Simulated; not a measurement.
**Hg: energies, forces and stress near the listed structure**

Aim: see how energy, forces, stress and gap of Hg answer to further strains and shifts, swapped elements, distortions that keep the symmetry. Nothing is relaxed unless a step says so.

Program: an electronic-structure code. Level of theory: DFT PBE, scalar-relativistic, plane waves, PAW. These are calculated values, not measurements.

### Step 1. The starting structure

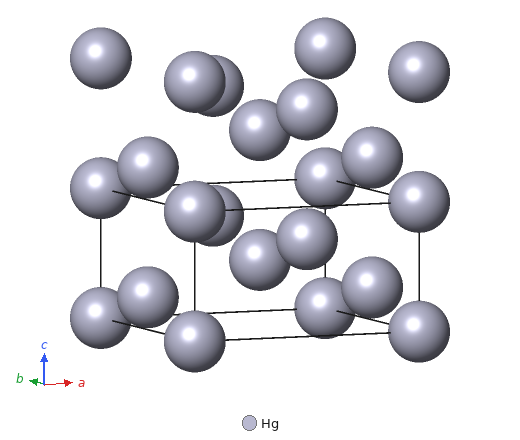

Start, viewed slightly off an axis; mercury light grey. 1×1×2 cells are drawn. Atoms on the faces are drawn again on the opposite ones. The cell drawn here is the conventional one.

As a file:

```
CELL_PARAMETERS angstrom
-2.92975 2.92975 1.57255
2.92975 -2.92975 1.57255
2.92975 2.92975 -1.57255
ATOMIC_POSITIONS crystal
Hg 0.75000 0.25000 0.50000
Hg 0.00000 0.00000 0.00000
```

The structure comes from the Materials Project (structure only).

### Step 2. A change within the space group

The change: strain xx, yy, zz, yz, xz, xy = -1.9, -1.9, -0.4, +0.0, +0.0, +0.0 %.

Contents of input.yaml:

```yaml
crystal:
  lattice:
    - [-2.8726825294, 2.8726825294, 1.5655075146]
    - [2.8726825294, -2.8726825294, 1.5655075146]
    - [2.8726825294, 2.8726825294, -1.5655075146]
  atoms:
    - { symbol: Hg, position: [0.75, 0.25, 0.5] }
    - { symbol: Hg, position: [0.0, 0.0, 0.0] }
basis:
  ecutwfc: 420
kpoints:
  mp_grid: { grid: [16, 16, 16] }
hamiltonian:
  xc: pbe
scf:
  occupations: { method: gaussian, width: 0.1 }
output:
  forces: true
  stress: true
  eigenvalues: true
```

Launch:

```console
$ dft run input.yaml --threads 1 --pin off --max-ram 1331MiB --backend cpu --events-out ev --progress --plain --runs-dir out
```

Log, shortened:

```text
Warning: RAYON_NUM_THREADS=1 ignored (pool sized by the plan → 1); use --threads N
[...]
Pseudopotentials: kind: paw
Pseudopotential: Hg, paw, valence charge 20, recommended cutoff 420 eV (normal), Hg.paw
Functional definition: PBE
[...]
Crystal: 2 atoms, lattice volume = 51.676 Å³
Basis set: ecut = 420 eV, 1005 PW (Γ), exchange–correlation on 60×60×60 points (8 copies of the dense FFT grid, shifted against one another)
Bands: 24, of which v1, the nominal top of the filled ones, is band 20 counted from 1 (19 counted from 0)
Symmetry: 16 space group operations
Space group: I41/amd (ITA 141), of the structure as read, at distance tolerance 3.7e-5 Å
k-points: 349 of 4096
[...]
SCF iter   1: F=—  HF=-27626.844206 eV  |F-HF|=—  |Δ(HF+E_count)|=         —  Δρ=8.82e-4  dr2=3.85e-4  ethr=1.77e-3  ⟨swp⟩=5.8  Hψ=32575  notcnv=0
[...]
SCF iter   6: F=-27626.845654 eV  HF=-27626.845654 eV  |F-HF|=2.47e-9  |Δ(HF+E_count)|=   5.34e-8  Δρ=3.67e-6  dr2=7.64e-9  ethr=2.50e-10  ⟨swp⟩=4.4  Hψ=28880  notcnv=0
[...]
SCF converged after 6 iterations
Free energy (F): -27626.845654 eV
[...]
E sigma→0 (E₀):  -27626.844436 eV
Entropy (-TS):   -0.002436 eV (-1.218 meV/atom)
Fermi energy:    13.248367 eV
[...]
--- Forces (eV/Å), atoms counted from 1 ---
  atom   1  Hg     0.00000000     0.00000000     0.00000000
  atom   2  Hg     0.00000000     0.00000000     0.00000000
[...]
--- Stress (GPa, compression-positive) ---
        3.449248       0.000000       0.000000
        0.000000       3.449248      -0.000000
       -0.000000      -0.000000       2.225539
  P = ⅓ Tr σ = 3.0413 GPa (30.413 kbar)
--- Band table (eV; the first three rows and the last of 349) ---
  k-point 0: bands = ["-101.5722", "-101.5691", "-50.0405", "-50.0405", "-49.9980", "-49.9967", "-49.9947", "-49.9947", "4.6853", "5.3523", "5.4625", "5.7194", "5.8192", "6.8557", "6.8557", "6.8926", "6.8926", "7.3647", "7.8170", "14.8385", "15.1832", "15.1832", "21.1871", "24.3678"]
[...]
```

It took 33 s on 1 thread of an x86-64 CPU, shared host; peak memory 0.57 GiB.

### Step 3. A distortion that keeps the symmetry

The change: strain xx, yy, zz, yz, xz, xy = -0.7, -0.7, +8.3, +0.0, +0.0, +0.0 %.

Changes to input.yaml since step 2:

```diff
@@ -2,5 +2,5 @@
   lattice:
-    - [-2.8726825294, 2.8726825294, 1.5655075146]
-    - [2.8726825294, -2.8726825294, 1.5655075146]
-    - [2.8726825294, 2.8726825294, -1.5655075146]
+    - [-2.9090700758, 2.9090700758, 1.7029800585]
+    - [2.9090700758, -2.9090700758, 1.7029800585]
+    - [2.9090700758, 2.9090700758, -1.7029800585]
   atoms:
```

Launch:

```console
$ dft run input.yaml --threads 1 --pin off --max-ram 1331MiB --backend cpu --events-out ev --progress --plain --runs-dir out
```

Log, shortened:

```text
Warning: RAYON_NUM_THREADS=1 ignored (pool sized by the plan → 1); use --threads N
[...]
[... 3 set-up lines as earlier in the session ...]
[...]
Crystal: 2 atoms, lattice volume = 57.647 Å³
Basis set: ecut = 420 eV, 1141 PW (Γ), exchange–correlation on 60×60×60 points (8 copies of the dense FFT grid, shifted against one another)
Bands: 24, of which v1, the nominal top of the filled ones, is band 20 counted from 1 (19 counted from 0)
[... 1 set-up line as earlier in the session ...]
Space group: I41/amd (ITA 141), of the structure as read, at distance tolerance 3.9e-5 Å
k-points: 349 of 4096
[...]
SCF iter   1: F=—  HF=-27626.875740 eV  |F-HF|=—  |Δ(HF+E_count)|=         —  Δρ=7.34e-4  dr2=2.25e-4  ethr=1.77e-3  ⟨swp⟩=5.8  Hψ=32645  notcnv=0
[...]
SCF iter   6: F=-27626.877233 eV  HF=-27626.877233 eV  |F-HF|=3.89e-9  |Δ(HF+E_count)|=   5.89e-8  Δρ=3.93e-6  dr2=7.92e-9  ethr=2.50e-10  ⟨swp⟩=4.4  Hψ=28723  notcnv=0
[...]
SCF converged after 6 iterations
Free energy (F): -27626.877233 eV
[...]
E sigma→0 (E₀):  -27626.875527 eV
Entropy (-TS):   -0.003413 eV (-1.707 meV/atom)
Fermi energy:    11.465419 eV
[...]
--- Forces (eV/Å), atoms counted from 1 ---
  atom   1  Hg     0.00000000     0.00000000    -0.00000000
  atom   2  Hg    -0.00000000     0.00000000     0.00000000
[...]
--- Stress (GPa, compression-positive) ---
        0.944275      -0.000000      -0.000000
       -0.000000       0.944275       0.000000
       -0.000000      -0.000000      -0.527722
  P = ⅓ Tr σ = 0.4536 GPa (4.536 kbar)
--- Band table (eV; the first three rows and the last of 349) ---
  k-point 0: bands = ["-103.2434", "-103.2412", "-51.7085", "-51.7085", "-51.6767", "-51.6751", "-51.6729", "-51.6729", "3.5396", "3.8520", "3.9733", "4.4196", "4.4867", "5.0291", "5.0291", "5.0823", "5.0823", "5.5995", "5.9706", "12.9623", "13.7482", "13.7482", "19.3056", "22.3190"]
[...]
```

Wall time 34 s (1 thread of an x86-64 CPU, shared host); peak memory 0.61 GiB.

### Step 4. A change within a subgroup

Against the listed cell: strain xx, yy, zz, yz, xz, xy = +1.3, +2.2, +0.3, +0.0, +0.0, +0.6 %; atoms moved by 0.03 Å root mean square, at most 0.03 Å.

Contents of input.yaml:

```yaml
crystal:
  lattice:
    - [-2.9498815509, 2.9758684702, 1.5765468335]
    - [2.9498815509, -2.9758684702, 1.5765468335]
    - [2.9863862875, 3.0123732067, -1.5765468335]
  atoms:
    - { symbol: Hg, position: [0.740461368, 0.240461368, 0.5] }
    - { symbol: Hg, position: [0.009538632, 0.009538632, 0.0] }
basis:
  ecutwfc: 420
kpoints:
  mp_grid: { grid: [14, 14, 14] }
hamiltonian:
  xc: pbe
scf:
  occupations: { method: gaussian, width: 0.1 }
output:
  forces: true
  stress: true
  eigenvalues: true
  write_density: true
  write_potential: true
  elf: true
  volumetric_format: npy
```

Launch:

```console
$ dft run input.yaml --threads 1 --pin off --max-ram 1331MiB --backend cpu --events-out ev --progress --plain --runs-dir out
```

Log, shortened:

```text
Warning: RAYON_NUM_THREADS=1 ignored (pool sized by the plan → 1); use --threads N
[...]
[... 3 set-up lines as earlier in the session ...]
[...]
Crystal: 2 atoms, lattice volume = 56.041 Å³
Basis set: ecut = 420 eV, 1123 PW (Γ), exchange–correlation on 60×60×64 points (8 copies of the dense FFT grid, shifted against one another)
Bands: 24, of which v1, the nominal top of the filled ones, is band 20 counted from 1 (19 counted from 0)
Symmetry: 4 space group operations
Space group: C2/c (ITA 15), of the structure as read, at distance tolerance 3.8e-5 Å
k-points: 744 of 2744
[...]
SCF iter   1: F=—  HF=-27626.889995 eV  |F-HF|=—  |Δ(HF+E_count)|=         —  Δρ=7.08e-4  dr2=2.31e-4  ethr=1.77e-3  ⟨swp⟩=5.8  Hψ=69239  notcnv=0
[...]
SCF iter   6: F=-27626.891419 eV  HF=-27626.891419 eV  |F-HF|=7.57e-10  |Δ(HF+E_count)|=   6.53e-8  Δρ=3.57e-6  dr2=8.13e-9  ethr=2.50e-10  ⟨swp⟩=7.8  Hψ=102052  notcnv=0
[...]
SCF converged after 6 iterations
Free energy (F): -27626.891419 eV
[...]
E sigma→0 (E₀):  -27626.889904 eV
Entropy (-TS):   -0.003029 eV (-1.514 meV/atom)
Fermi energy:    11.889268 eV
[...]
--- Forces (eV/Å), atoms counted from 1 ---
  atom   1  Hg    -0.00000000     0.00000000    -0.00169446
  atom   2  Hg     0.00000000    -0.00000000     0.00169446
[...]
--- Stress (GPa, compression-positive) ---
        0.553678      -0.007311      -0.000000
       -0.007311       0.448717      -0.000000
       -0.000000      -0.000000       0.768783
  P = ⅓ Tr σ = 0.5904 GPa (5.904 kbar)
--- Band table (eV; the first three rows and the last of 744) ---
  k-point 0: bands = ["-102.8212", "-102.8196", "-51.2803", "-51.2791", "-51.2535", "-51.2528", "-51.2509", "-51.2502", "3.8412", "4.3053", "4.4311", "4.5036", "4.6067", "5.5645", "5.5940", "5.6622", "5.6857", "5.9643", "6.3569", "12.6705", "13.5812", "13.7804", "19.3291", "22.0288"]
[...]
```

Run time: 96 s. Hardware: 1 thread of an x86-64 CPU, shared host; peak memory 0.87 GiB.

The maps below are laid out on this run's own conventional cell (a, b, c = 8.380, 3.153, 5.936 Å).

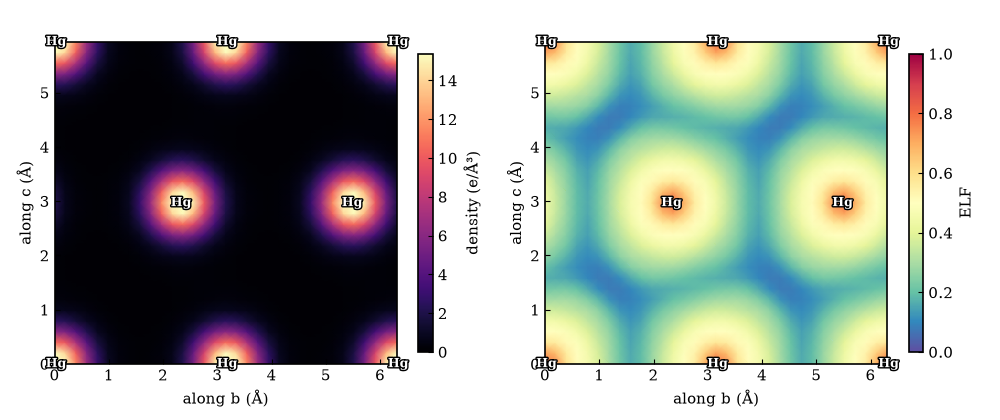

Density (left) and ELF (right) in a lattice plane of the grid's cell (edges 3.15 and 5.94 Å, at 0.000 of the third edge), which holds Hg. Only atoms in the plane are labelled; the density scale stops at 15.37 e/Å³. Both are smooth fields of the valence electrons: close to the nuclei they are not physical.

### Step 5. Substitution of an element, cell strained: Hg → Zn, first probe

What differs from the listed cell: Zn takes all sites of Hg, and lengths are scaled by 0.955 as a first guess of the size; strain xx, yy, zz, yz, xz, xy = -0.7, -0.7, -9.7, +0.0, +0.0, +0.0 %.

Contents of input.yaml:

```yaml
crystal:
  lattice:
    - [-2.7763641986, 2.7763641986, 1.3551235717]
    - [2.7763641986, -2.7763641986, 1.3551235717]
    - [2.7763641986, 2.7763641986, -1.3551235717]
  atoms:
    - { symbol: Zn, position: [0.75, 0.25, 0.5] }
    - { symbol: Zn, position: [0.0, 0.0, 0.0] }
basis:
  ecutwfc: 420
kpoints:
  mp_grid: { grid: [8, 8, 8] }
hamiltonian:
  xc: pbe
scf:
  occupations: { method: gaussian, width: 0.1 }
output:
  forces: true
  stress: true
  eigenvalues: true
```

Launch:

```console
$ dft run input.yaml --threads 1 --pin off --max-ram 1331MiB --backend cpu --events-out ev --progress --plain --runs-dir out
```

Log, shortened:

```text
Warning: RAYON_NUM_THREADS=1 ignored (pool sized by the plan → 1); use --threads N
[...]
[... 1 set-up line as earlier in the session ...]
Pseudopotential: Zn, paw, valence charge 12, recommended cutoff 420 eV (normal), Zn.paw
[... 1 set-up line as earlier in the session ...]
[...]
Crystal: 2 atoms, lattice volume = 41.782 Å³
Basis set: ecut = 420 eV, 813 PW (Γ), exchange–correlation on 60×60×60 points (8 copies of the dense FFT grid, shifted against one another)
Bands: 16, of which v1, the nominal top of the filled ones, is band 12 counted from 1 (11 counted from 0)
[... 1 set-up line as earlier in the session ...]
Space group: I41/amd (ITA 141), of the structure as read, at distance tolerance 3.5e-5 Å
k-points: 59 of 512
[...]
SCF iter   1: F=—  HF=-6637.562259 eV  |F-HF|=—  |Δ(HF+E_count)|=         —  Δρ=2.87e-3  dr2=2.19e-3  ethr=1.77e-3  ⟨swp⟩=5.4  Hψ=4507  notcnv=0
[...]
SCF iter   7: F=-6637.561138 eV  HF=-6637.561138 eV  |F-HF|=8.58e-9  |Δ(HF+E_count)|=   1.26e-7  Δρ=5.27e-6  dr2=6.64e-9  ethr=4.17e-10  ⟨swp⟩=4.6  Hψ=3495  notcnv=0
[...]
SCF converged after 7 iterations
Free energy (F): -6637.561138 eV
[...]
E sigma→0 (E₀):  -6637.559844 eV
Entropy (-TS):   -0.002588 eV (-1.294 meV/atom)
Fermi energy:    6.881138 eV
[...]
--- Forces (eV/Å), atoms counted from 1 ---
  atom   1  Zn     0.00000000     0.00000000     0.00000000
  atom   2  Zn     0.00000000     0.00000000     0.00000000
[...]
--- Stress (GPa, compression-positive) ---
       -5.544940      -0.000000      -0.000000
       -0.000000      -5.544940      -0.000000
        0.000000       0.000000      -5.735020
  P = ⅓ Tr σ = -5.6083 GPa (-56.083 kbar)
--- Band table (eV; the first three rows and the last of 59) ---
  k-point 0: bands = ["-1.2739", "-0.5550", "-0.4990", "-0.4804", "-0.4596", "0.1546", "0.1546", "0.1598", "0.1598", "0.1952", "0.3418", "8.1813", "8.1813", "8.2505", "12.5812", "17.5522"]
[...]
```

It took 5.1 s on 1 thread of an x86-64 CPU, shared host; peak memory 0.35 GiB.

(Part 1 of 2 ends here.)
